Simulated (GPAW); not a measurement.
# A resonance of the Se K edge of YSe (Fm-3m) against bond length

The cell was scaled uniformly, with the atoms at fixed fractional places, and the Se K spectrum of atom 2 (6 Y at 2.85 Å (octahedral, site symmetry m-3m) at V × 1) was computed each time (GPAW, LDA, excited-electron core hole (neutral cell), 8-atom cell with 5.7 Å between holes, 5×5×5 k points, dipole transitions, Gaussian full width 2.33 eV up to 4 eV, rising linearly to 3.5 eV at 25 eV). One of the maxima over 12 eV that can be followed through the series is drawn at random; its energy counts from each run's own zero, the lowest empty level, and is refined by a parabola through three grid points.

| volume | nearest distance R (Å) | maximum (eV) |
| --- | --- | --- |
| V × 0.94 | 2.793 | 26.02 |
| V × 0.97 | 2.823 | 25.39 |
| V × 1 | 2.852 | 24.79 |
| V × 1.03 | 2.880 | ? |

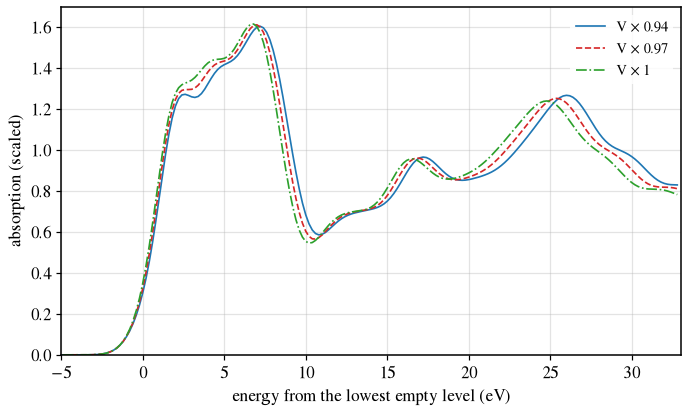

The spectra of the runs whose value is given.

A scattering resonance should follow E = a + b/R². Fit this to the given rows and predict the maximum at V × 1.03.

With x = 1/R²: 0.12819, 0.12548 and 0.12294 Å⁻², mean 0.12554; the mean of E is 25.400 eV. Σ(x − x̄)(E − Ē) = 0.00323 and Σ(x − x̄)² = 1.379e-05, so b = 234.3 eV Å² and a = 25.400 − 234.3 × 0.12554 = -4.01 eV. The line passes the given rows within 0.00 eV. At R = 2.880 Å, x = 0.12056 and E = 24.23 eV. The run gives 24.17 eV: the extrapolation misses by +0.06 eV, against a total move of 1.85 eV over the series. The offset a shouldn't be read as the rule's energy origin: the zero itself moves with volume. Over so small a range of R any smooth trend fits this form. The script folds with a Gaussian, whereas the core hole's own line is a Lorentzian, so the onset is too steep and the first peak too high. The primitive cell holds an odd number of electrons, so a spin-paired run has to come out metallic; that is right for a metal, but some such compounds are magnetic or distorted insulators.

Wall times in the study that this comes from, which may hold more runs than are used here (GPAW, LDA, YSe, cutoff 430 eV), all on 4 MPI ranks of Arm Neoverse V1, shared host:

| run | atoms | k-mesh | spectrum's k-mesh | empty bands | core hole | wall time |
| --- | --- | --- | --- | --- | --- | --- |
| SCF | 2 | 8×8×8 | – | – | – | 5.6 s |
| core-level spectrum | 8 | 5×5×5 | 5×5×5 | 133 | XCH | 52 s |
| core-level spectrum | 8 | 5×5×5 | 5×5×5 | 127 | XCH | 48 s |
| core-level spectrum | 8 | 5×5×5 | 5×5×5 | 130 | XCH | 51 s |
| core-level spectrum | 8 | 4×4×4 | 5×5×5 | 136 | XCH | 52 s |

[Hosts, paths, dates, database ids (printed as entryN), source tags and the programs' standing remarks are cut or masked in the printed files.]

[Lists of maxima count a maximum above −3 eV only where it reaches 4 % of the highest in the window and stands out from its surroundings by 2 % of it (1.5 % where it reaches 55 %); shoulders and weaker maxima are passed over, and of the rest the first, up to two pre-edge ones and the few strongest are named.]
